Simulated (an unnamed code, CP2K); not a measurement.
# Running aqueous K+ and acetate, 3.5 mol of salt per kg of water at 400 K (165 atoms) with CP2K

Wanted: CP2K inputs and outputs for aqueous K+ and acetate, 3.5 mol of salt per kg of water at 400 K (165 atoms), checked against a plane-wave reference.

Method: the method is named at each step, in CP2K 2026.2.

**1. The starting structure**

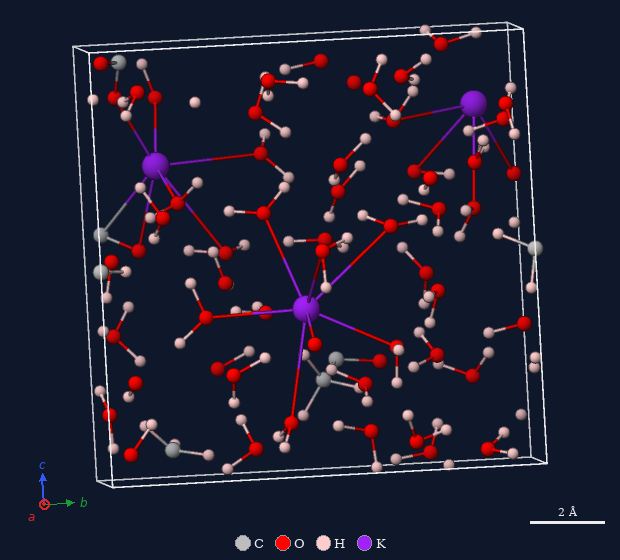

Start, viewed slightly off an axis; carbon light grey, oxygen red, hydrogen pink, potassium purple. Bonds to atoms that aren't drawn are left out. Some periodic images of atoms are drawn too.

The cell holds 165 atoms: 6 C, 53 O, 103 H and 3 K. Cell: a = 11.839 Å, b = 11.839 Å, c = 11.839 Å, α = 90.0°, β = 90.0°, γ = 90.0°. 47 H2O, 3 K+, 3 acetate placed at random, at 1.14 g/cm³; overlaps pushed apart, then 10 ps at 420 K with Joung-Cheatham ions (J. Phys. Chem. B 112, 9020 (2008)); MMFF94 bonds, angles, torsions, charges and radii (Halgren, J. Comput. Chem. 17, 490 (1996)) in harmonic and 12-6 forms; SPC/E water (Berendsen, Grigera and Straatsma, J. Phys. Chem. 91, 6269 (1987)). Snapshot after 20 ps at 400 K and fixed volume. Then every atom was moved at random, 0.02 Å r.m.s. a Cartesian component (hydrogen 0.6 of that).

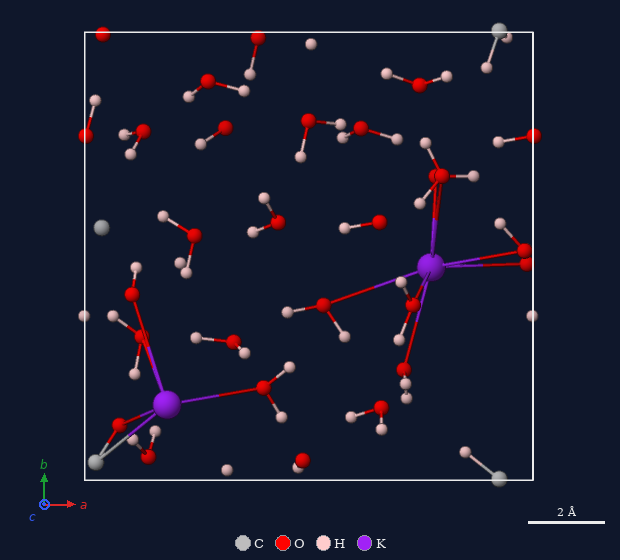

A slice 6 Å thick through the middle of the cell. Bonds to atoms that aren't drawn are left out.

The yardstick, on the same geometry:

- method: Kohn-Sham DFT, PBE, PAW, plane waves (unnamed code); cutoff 420 eV, Γ point, fermi-dirac smearing of 0.05 eV; PAW set soft_2
- r.m.s. force component: 0.9415 eV/Å
- longest force: 5.334 eV/Å
- pressure: -0.649 GPa
- gap (highest filled to lowest empty level): 3.785 eV
- SCF cycles: 9
- time: 21 s on 4 threads of Arm Neoverse V2, shared host
- CPU time: 79 s

**2. PBE, DZVP-MOLOPT-SR, 600/50 Ry, diagonalisation**

Method: Kohn-Sham DFT, PBE, GTH-PBE pseudopotentials, Gaussian and plane waves, DZVP-MOLOPT-SR-GTH, diagonalisation.

File input.inp:

```
&GLOBAL
  PROJECT cell
  RUN_TYPE ENERGY_FORCE
  PRINT_LEVEL LOW
&END GLOBAL
&FORCE_EVAL
  METHOD QS
  STRESS_TENSOR ANALYTICAL
  &DFT
    BASIS_SET_FILE_NAME BASIS_MOLOPT
    POTENTIAL_FILE_NAME GTH_POTENTIALS
    &MGRID
      CUTOFF 600
      REL_CUTOFF 50
      NGRIDS 5
    &END MGRID
    &QS
      EPS_DEFAULT 1.0E-12
    &END QS
    &SCF
      SCF_GUESS ATOMIC
      EPS_SCF 1.0E-06
      MAX_SCF 200
      ADDED_MOS 20
      &DIAGONALIZATION
        ALGORITHM STANDARD
      &END DIAGONALIZATION
      &SMEAR ON
        METHOD FERMI_DIRAC
        ELECTRONIC_TEMPERATURE [K] 580
      &END SMEAR
      &MIXING
        METHOD BROYDEN_MIXING
        ALPHA 0.3
        NBROYDEN 8
      &END MIXING
      &PRINT
        &RESTART OFF
        &END RESTART
      &END PRINT
    &END SCF
    &XC
      &XC_FUNCTIONAL PBE
      &END XC_FUNCTIONAL
    &END XC
    &PRINT
      &MULLIKEN ON
      &END MULLIKEN
      &HIRSHFELD ON
        SHAPE_FUNCTION DENSITY
      &END HIRSHFELD
      &MO ON
        EIGENVALUES T
        OCCUPATION_NUMBERS T
        MO_INDEX_RANGE 225 248
        &EACH
          QS_SCF 0
        &END EACH
        ADD_LAST NUMERIC
      &END MO
    &END PRINT
  &END DFT
  &SUBSYS
    &CELL
      A 11.83876 0.00000 0.00000
      B 0.00000 11.83876 0.00000
      C 0.00000 0.00000 11.83876
    &END CELL
    &COORD
      C 1.86401 6.25051 2.43736
      C 0.44561 6.67197 2.95365
      O 11.68332 5.71575 3.57613
      O 0.14183 7.87147 2.82828
      H 2.25446 7.20175 2.17490
      H 1.64796 5.65467 1.49535
      H 2.51787 5.73943 3.14958
      C 3.67451 1.98512 0.78231
      C 4.05608 1.07531 11.40179
      O 5.20953 0.54648 11.41280
      O 3.20937 0.94757 10.42924
      H 2.67663 2.08327 0.91502
      H 4.21353 2.92903 0.60496
      H 3.99736 1.25811 1.48280
      C 10.94801 0.03350 5.84420
      C 0.28922 0.47189 6.66925
      O 0.47888 11.77850 7.73249
      O 0.91739 1.45285 6.19487
      H 10.05253 0.74276 5.80963
      H 10.61795 10.89699 6.29218
      H 11.14714 11.70072 4.78641
      O 9.56903 5.03704 1.43628
      H 8.67757 4.69928 1.07602
      H 10.29475 4.79434 0.80243
      O 11.61666 6.06287 6.10134
      H 10.97039 6.77970 6.41329
      H 11.65526 6.10371 5.10547
      O 8.62418 10.37774 0.42691
      H 7.81595 10.86135 0.83889
      H 9.36363 11.01786 0.27726
      O 3.91910 8.46057 9.40294
      H 4.13054 9.02398 10.17826
      H 3.04386 7.99637 9.53032
      O 4.85046 9.83659 11.42748
      H 4.90018 10.80097 11.69066
      H 3.97498 9.45538 11.80881
      O 8.66834 4.62694 7.16399
      H 8.35509 5.23617 7.83726
      H 8.30536 3.70731 7.26687
      O 8.84486 10.43362 8.24416
      H 7.97719 10.73799 8.62477
      H 9.56086 10.66696 8.83456
      O 6.59691 0.21736 1.87668
      H 5.87487 0.01444 2.53030
      H 6.20351 0.28224 0.95610
      O 5.10594 6.80906 7.58119
      H 4.44238 6.55429 6.89892
      H 4.73527 7.45463 8.24238
      O 11.80182 7.59149 10.43314
      H 11.78406 8.24167 9.68671
      H 11.29986 7.96950 11.20775
      O 10.79269 11.28956 9.81800
      H 11.35953 11.46252 8.99213
      H 11.12074 0.06997 10.54538
      O 9.27827 8.02786 3.34220
      H 10.27048 8.03295 3.27827
[... 105 atom lines left out ...]
      H 3.06304 8.87919 3.60206
      K 9.15041 5.62637 4.50927
      K 2.13252 10.73231 9.70660
      K 2.17158 1.99471 8.49834
    &END COORD
    &KIND C
      BASIS_SET DZVP-MOLOPT-SR-GTH-q4
      POTENTIAL GTH-PBE-q4
    &END KIND
    &KIND O
      BASIS_SET DZVP-MOLOPT-SR-GTH-q6
      POTENTIAL GTH-PBE-q6
    &END KIND
    &KIND H
      BASIS_SET DZVP-MOLOPT-SR-GTH-q1
      POTENTIAL GTH-PBE-q1
    &END KIND
    &KIND K
      BASIS_SET DZVP-MOLOPT-SR-GTH-q9
      POTENTIAL GTH-PBE-q9
    &END KIND
  &END SUBSYS
  &PRINT
    &FORCES ON
    &END FORCES
    &STRESS_TENSOR ON
    &END STRESS_TENSOR
  &END PRINT
&END FORCE_EVAL
```

Command:

```sh
$ OMP_NUM_THREADS=2 cp2k.psmp -i input.inp > output.txt
```

Numbers of over 12 decimals in the logs are rounded to 6 here.

Output:

```text
CP2K| version string:                                       CP2K version 2026.2
 CP2K| Input file name                                                 input.inp
 GLOBAL| Basis set file name                                        BASIS_MOLOPT
 GLOBAL| Potential file name                                      GTH_POTENTIALS
 GLOBAL| Run type                                                   ENERGY_FORCE
 GLOBAL| Total number of message passing processes                             1
 GLOBAL| Number of threads for this process                                    2
 TOTAL NUMBERS AND MAXIMUM NUMBERS
  Total number of            - Atomic kinds:                                   4
                             - Atoms:                                        165
                             - Shell sets:                                   165
                             - Shells:                                       622
                             - Primitive Cartesian functions:                828
                             - Cartesian basis functions:                   1386
                             - Spherical basis functions:                   1324
  Maximum angular momentum of- Orbital basis functions:                        2
                             - Local part of the GTH pseudopotential:          2
                             - Non-local part of the GTH pseudopotential:      3
 SCF PARAMETERS         Density guess:                                    ATOMIC
                        max_scf:                                             200
                        eps_scf:                                        1.00E-06
                        added MOs                                        20    0
                        Mixing method:                            BROYDEN_MIXING
                                                charge density mixing in g-space
                        Smear method:                                FERMI_DIRAC
                        Electronic temperature [K]:                        580.0
                        Electronic temperature [a.u.]:                  1.84E-03
                        Accuracy threshold:                             1.00E-10
 Extrapolation method: initial_guess
 Number of electrons:                                                        472
 Number of occupied orbitals:                                                236
 Number of molecular orbitals:                                               256
 Number of orbital functions:                                               1324
 Number of independent orbital functions:                                   1324
 SCF WAVEFUNCTION OPTIMIZATION
  Step     Update method    Convergence         Total energy    Change
     1 NoMix/Diag. 0.30E+00     1.00137201     -1017.0438310318 -1.02E+03
     2 Broy./Diag. 0.30E+00     0.28687218      -957.3393466739  5.97E+01
     3 Broy./Diag. 0.30E+00     0.09381877     -1021.4036945513 -6.41E+01
     4 Broy./Diag. 0.30E+00     0.02928855     -1033.0416121678 -1.16E+01
[...]
18 Broy./Diag. 0.30E+00     0.00000125     -1030.5068100729 -1.11E-04
    19 Broy./Diag. 0.30E+00     0.00000075     -1030.5068306787 -2.06E-05
  *** SCF run converged in    19 steps ***
  Electronic density on regular grids:       -472.0000000000        0.0000000000
  Core density on regular grids:              471.9999999998       -0.0000000002
  Total charge density on r-space grids:       -0.0000000002
  Total charge density g-space grids:          -0.0000000002
  Overlap energy of the core charge distribution:               6.76554e-06
  Self energy of the core charge distribution:              -2597.550427
  Core Hamiltonian energy:                                    747.893837
  Hartree energy:                                            1066.104303
  Exchange-correlation energy:                               -246.954551
  Electronic entropic energy:                                  -0.000000
  Fermi energy:                                                 0.032403
  Total energy:                                             -1030.506831
  Total energy (extrapolated to T->0):                      -1030.506831
 MO| EIGENVALUES AND OCCUPATION NUMBERS
 MO|
 MO|  Index      Eigenvalue [a.u.]        Eigenvalue [eV]             Occupation
 MO|    225              -0.091022              -2.476843               2.000000
 MO|    226              -0.088462              -2.407172               2.000000
 MO|    227              -0.087835              -2.390100               2.000000
[...]
MO|    247               0.185264               5.041298               0.000000
 MO|    248               0.191902               5.221916               0.000000
 MO| Sum:                                                             472.000000
 MO| E(Fermi):            0.032403 a.u.          0.881732 eV
 MO| Band gap:            0.151522 a.u.          4.123116 eV
 !-----------------------------------------------------------------------------!
                     Mulliken Population Analysis
 #  Atom  Element  Kind  Atomic population                           Net charge
       1     C        1          4.259542                             -0.259542
       2     C        1          3.700679                              0.299321
       3     O        2          6.354265                             -0.354265
[...]
164     K        4          8.218698                              0.781302
     165     K        4          8.235870                              0.764130
 # Total charge                            472.000000                 -0.000000
 !-----------------------------------------------------------------------------!
 !-----------------------------------------------------------------------------!
                           Hirshfeld Charges
  #Atom  Element  Kind  Ref Charge     Population                    Net charge
      1       C      1       4.000          4.145                        -0.145
      2       C      1       4.000          3.782                         0.218
      3       O      2       6.000          6.150                        -0.150
[...]
164       K      4       9.000          8.643                         0.357
    165       K      4       9.000          8.672                         0.328
  Total Charge                                                           -0.000
 !-----------------------------------------------------------------------------!
 ENERGY| Total FORCE_EVAL ( QS ) energy [hartree]          -1030.506812
 FORCES| Atomic forces [hartree/bohr]
 FORCES|   Atom     x               y               z               |f|
 FORCES|      1 -4.07255866E-02  6.59955123E-04 -2.01320245E-02   4.54346493E-02
 FORCES|      2  6.78613972E-02 -8.55296098E-02  2.14008200E-02   1.11258611E-01
 FORCES|      3 -1.44741331E-02  6.65659879E-02 -2.41818803E-03   6.81643522E-02
[...]
FORCES|    164 -2.15139147E-03 -1.41541720E-02 -5.93242311E-03   1.54971841E-02
 FORCES|    165  4.08530577E-03  1.85036668E-02 -8.40356730E-03   2.07290943E-02
 FORCES| Sum     6.23594784E-03 -7.42048601E-03  6.83548414E-03
 FORCES| Total atomic force                                       1.18606282E-02
 STRESS| Analytical stress tensor [bar]
 STRESS|                        x                   y                   z
 STRESS|      x       -8.41623886903E+03   5.13977061258E+03  -3.35602542193E+02
 STRESS|      y        5.13977061258E+03  -3.63964692078E+03  -2.13013752331E+03
 STRESS|      z       -3.35602542193E+02  -2.13013752331E+03  -1.10505861882E+03
 STRESS| 1/3 Trace                                            -4.38698146954E+03
```

Banners, paths, timers and routine set-up lines are dropped from the logs unmarked, and long logs keep their key lines alone; longer cuts are marked.

Against the reference:

| Quantity | Value |
| --- | --- |
| r.m.s. force component | 0.9636 eV/Å |
| r.m.s. difference of force components | 71.35 meV/Å |
| longest difference of force vectors | 677.1 meV/Å |
| force difference over r.m.s. force | 7.578 % |
| slope of forces against the reference's | 1.021 |
| correlation of force components | 0.9975 |
| gap (highest filled to lowest empty level) | 4.123 eV |
| gap difference | 0.3385 eV |
| pressure | -0.4387 GPa |
| pressure difference | 0.2103 GPa |

Length of the force difference by element (eV/Å):

```tsv
element	atoms	mean	most
C	6	0.26	0.51
H	103	0.044	0.10
K	3	0.065	0.083
O	53	0.12	0.68
```

Levels nearest the highest filled one (eV from it): -0.83, -0.76, -0.74, -0.72, -0.70, -0.49, -0.44, -0.41, -0.37, -0.29, -0.15, 0.00, 4.12, 4.55, 4.66, 5.05, 5.64, 5.78, 5.90, 6.08, 6.30, 6.53, 6.69, 6.87.

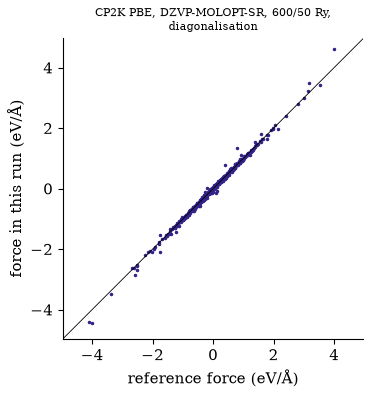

Force components against those of the reference; the line marks equality.

Local excerpt of 11 atoms (numbers count through the whole input) about O91, picked at random; x, y, z are measured from there.

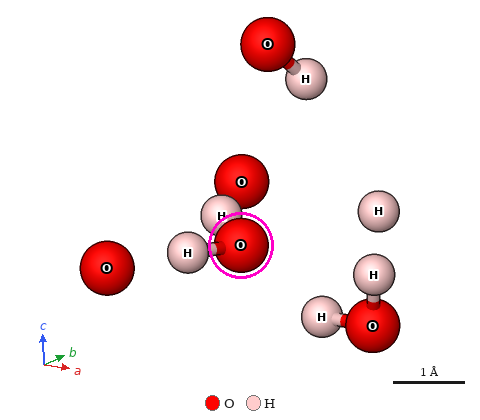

The atoms of the table, within 2.9 Å (arrows a, b, c point along x, y, z); some may hide others; the central atom is ringed.

```tsv
atom	x	y	z	distance (Å)	Hirshfeld charge (e)	Fx	Fy	Fz (eV/Å)
O91	0.00	0.00	0.00	0.00	-0.25	0.99	0.20	-0.28
H93	-0.77	0.55	0.18	0.96	0.12	-0.88	0.13	0.17
H92	-0.19	-0.99	0.12	1.01	0.09	-0.45	1.00	-0.10
H59	1.43	-0.03	-0.83	1.65	0.10	0.80	-0.24	0.63
H113	1.17	1.69	0.24	2.07	0.13	-0.12	0.96	-0.28
O18	-0.59	-2.34	0.18	2.42	-0.17	1.12	0.02	-0.09
O58	2.42	-0.14	-0.78	2.55	-0.29	-0.23	0.76	-1.99
H65	-0.15	1.83	1.96	2.69	0.13	-0.45	-0.60	0.81
H60	2.71	-0.43	0.10	2.75	0.10	-0.14	-0.53	0.93
O25	-1.73	2.27	0.09	2.86	-0.26	-0.60	1.28	0.81
O64	-0.26	1.11	2.64	2.88	-0.28	-0.82	0.56	0.64
```

Forces lie 7.6 % from the reference's.

The forces add up to 0.61 eV/Å instead of zero, usually a sign of too coarse a grid.

**3. GFN1-xTB, diagonalisation**

Method: GFN1-xTB tight binding (the program's own implementation), diagonalisation.

File input.inp:

```
&GLOBAL
  PROJECT cell
  RUN_TYPE ENERGY_FORCE
  PRINT_LEVEL LOW
&END GLOBAL
&FORCE_EVAL
  METHOD QS
  STRESS_TENSOR ANALYTICAL
  &DFT
    &QS
      METHOD XTB
      &XTB
        GFN_TYPE 1
        DO_EWALD T
        CHECK_ATOMIC_CHARGES F
      &END XTB
    &END QS
    &SCF
      SCF_GUESS ATOMIC
      EPS_SCF 1.0E-06
      MAX_SCF 200
      ADDED_MOS 20
      &DIAGONALIZATION
        ALGORITHM STANDARD
      &END DIAGONALIZATION
      &SMEAR ON
        METHOD FERMI_DIRAC
        ELECTRONIC_TEMPERATURE [K] 580
      &END SMEAR
      &MIXING
        METHOD BROYDEN_MIXING
        ALPHA 0.3
        NBROYDEN 8
      &END MIXING
      &PRINT
        &RESTART OFF
        &END RESTART
      &END PRINT
    &END SCF
    &PRINT
      &MULLIKEN ON
      &END MULLIKEN
    &END PRINT
  &END DFT
  &SUBSYS
    &CELL
      A 11.83876 0.00000 0.00000
      B 0.00000 11.83876 0.00000
      C 0.00000 0.00000 11.83876
    &END CELL
    &COORD
      SCALED
      C 0.15745 0.52797 0.20588
      C 0.03764 0.56357 0.24949
      O 0.98687 0.48280 0.30207
      O 0.01198 0.66489 0.23890
      H 0.19043 0.60832 0.18371
      H 0.13920 0.47764 0.12631
      H 0.21268 0.48480 0.26604
      C 0.31038 0.16768 0.06608
      C 0.34261 0.09083 0.96309
      O 0.44004 0.04616 0.96402
      O 0.27109 0.08004 0.88094
      H 0.22609 0.17597 0.07729
      H 0.35591 0.24741 0.05110
      H 0.33765 0.10627 0.12525
      C 0.92476 0.00283 0.49365
      C 0.02443 0.03986 0.56334
      O 0.04045 0.99491 0.65315
      O 0.07749 0.12272 0.52327
      H 0.84912 0.06274 0.49073
      H 0.89688 0.92045 0.53149
[... 141 atom lines left out ...]
      H 0.25873 0.75001 0.30426
      K 0.77292 0.47525 0.38089
      K 0.18013 0.90654 0.81990
      K 0.18343 0.16849 0.71784
    &END COORD
  &END SUBSYS
  &PRINT
    &FORCES ON
    &END FORCES
    &STRESS_TENSOR ON
    &END STRESS_TENSOR
  &END PRINT
&END FORCE_EVAL
```

Output:

```text
CP2K| version string:                                       CP2K version 2026.2
 CP2K| Input file name                                                 input.inp
 GLOBAL| Basis set file name                                           BASIS_SET
 GLOBAL| Potential file name                                           POTENTIAL
[... lines left out ...]
                        Smear method:                                FERMI_DIRAC
[... lines left out ...]
 Number of electrons:                                                        448
[... lines left out ...]
  Step     Update method    Convergence         Total energy    Change
[... lines left out ...]
  *** SCF run converged in   112 steps ***
[... lines left out ...]
  Fermi energy:                                                -0.269643
  Total energy:                                              -319.006844
  Total energy (extrapolated to T->0):                       -319.006844
[... lines left out ...]
 ENERGY| Total FORCE_EVAL ( QS ) energy [hartree]           -319.006844
[... lines left out ...]
 FORCES|      1 -3.12408011E-02 -2.86047976E-03 -2.05727947E-02   3.75154619E-02
 FORCES|      2  2.93801574E-02 -7.10767937E-02  3.23881456E-02   8.34511607E-02
 FORCES|      3 -4.92521335E-04  8.63081305E-02 -1.94199955E-02   8.84673510E-02
[...]
FORCES|    164 -1.04304919E-03 -1.62353199E-02  1.51164659E-03   1.63388689E-02
 FORCES|    165  2.23632759E-03  1.49886448E-02 -1.04182679E-02   1.83902404E-02
 FORCES| Sum     9.64506253E-16 -1.18377530E-14 -6.73072709E-16
 FORCES| Total atomic force                                       1.18960370E-14
 STRESS| Analytical stress tensor [bar]
 STRESS|                        x                   y                   z
 STRESS|      x       -4.93443685075E+04   3.37043102519E+03  -2.07373516651E+03
 STRESS|      y        3.37043102519E+03  -4.38893442750E+04  -6.32437674902E+02
 STRESS|      z       -2.07373516651E+03  -6.32437674902E+02  -4.03154268415E+04
 STRESS| 1/3 Trace                                            -4.45163798746E+04
```

Numbers from this run, and their distance from the reference:

```
r.m.s. force component                  : 1.014 eV/Å
r.m.s. difference of force components   : 381.4 meV/Å
longest difference of force vectors     : 2073 meV/Å
force difference over r.m.s. force      : 40.5 %
slope of forces against the reference's : 0.9984
correlation of force components         : 0.9266
pressure                                : -4.452 GPa
pressure difference                     : -3.803 GPa
```

Against the first run (7.6 %), the force difference from the reference is 41 % (112 SCF steps against 19); the model has changed, so this is no error of the program alone.

[end of part 1 of 3]

[Also dropped from logs without a mark: logging warnings of Python, and SIESTA's first energy breakdown and zero terms.]

[Logs are printed without paths, hosts, clocks, repeated set-up lines and the standing remarks that a program may print on its own settings, such as how far it seeks lower states.]

[Hosts, paths, dates, database ids (printed as entryN), source tags and the programs' standing remarks are cut or masked in the printed files.]

[The MMFF94 radii named for the starting cell were scaled by 0.96; in molecules described by MMFF94, hydrogen bound to N, O or S took a small fixed 12-6 site in their place.]
